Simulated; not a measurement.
# Reflection and absorption of SnSe₂

SnSe₂, trigonal, space group P3̄m1 (No. 164), a = 3.811 Å and c = 6.136 Å. The program computed the response with PBE, from independent transitions between the bands, on a mesh of 12 × 12 × 5 k-points, with Gaussian lines of 0.33 eV full width. The curves follow from the dielectric function for the field across the optic axis.

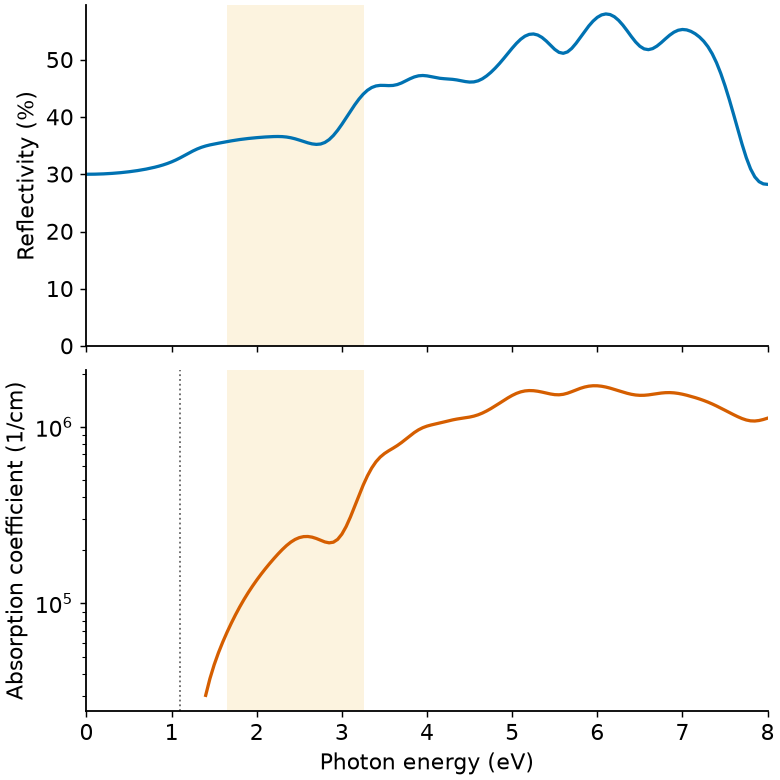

At normal incidence a surface in air reflects 30.0 % of light far below the gap, as long as the ions hold still. The dotted line marks the smallest vertical gap on the mesh, 1.10 eV. The absorption curve is drawn from 1.4 eV on, since nearer the gap the width of the lines shapes it. At 2.5 eV the coefficient is 240000 per cm, so the intensity falls to 1/e within 42.3 nm. Visible light is shaded.

Small bumps, above all near the onset, can be left over from the k-mesh. Excitons are missing, so measured absorption is stronger near its onset. Local fields are left out too. The smallest gap of all, 0.81 eV on the mesh, is indirect; the weak absorption that sets in there needs phonons and is missing here. PBE as a rule gives too small gaps, so direct absorption probably starts at a higher energy in the real crystal. Spin–orbit coupling, sizeable for Sn, isn't included.

Run time: 34 s on 4 threads of Intel Xeon Platinum 8488C (Sapphire Rapids), shared host (SCF and optical response, PBE, SnSe2, 3 atoms, k-mesh 7×7×4, cutoff 420 eV, dense mesh 12×12×5).
